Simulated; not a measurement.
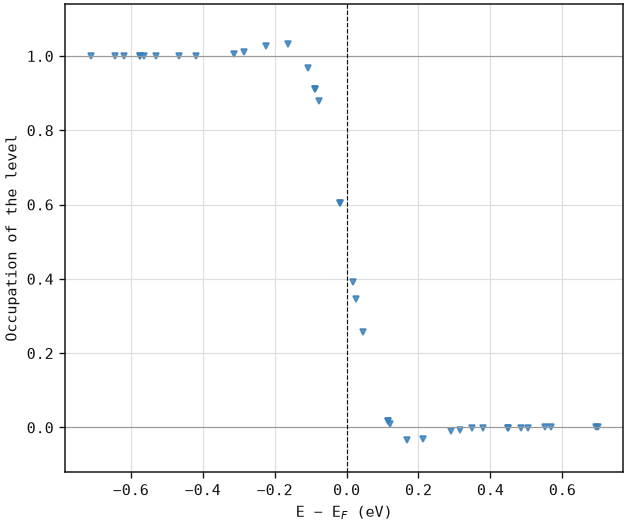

Occupations of the one-electron levels of the k mesh against their energy, from a run on CaMg₅, space group P-62m (No. 189), 6 atoms in the cell, with the program.

### Name the smearing function and its width.

Methfessel-Paxton smearing with a width of 0.15 eV. The occupations overshoot on both sides, up to 1.032 below the Fermi level and down to −0.034 above it; for the first-order scheme these extremes (±0.035) lie 1.22 widths, here 0.18 eV, from the Fermi level.

The run behind this (6 atoms in its input) took 12 s on one thread of Arm Neoverse V1. The host was shared, so the time is rough. The program was a development build.
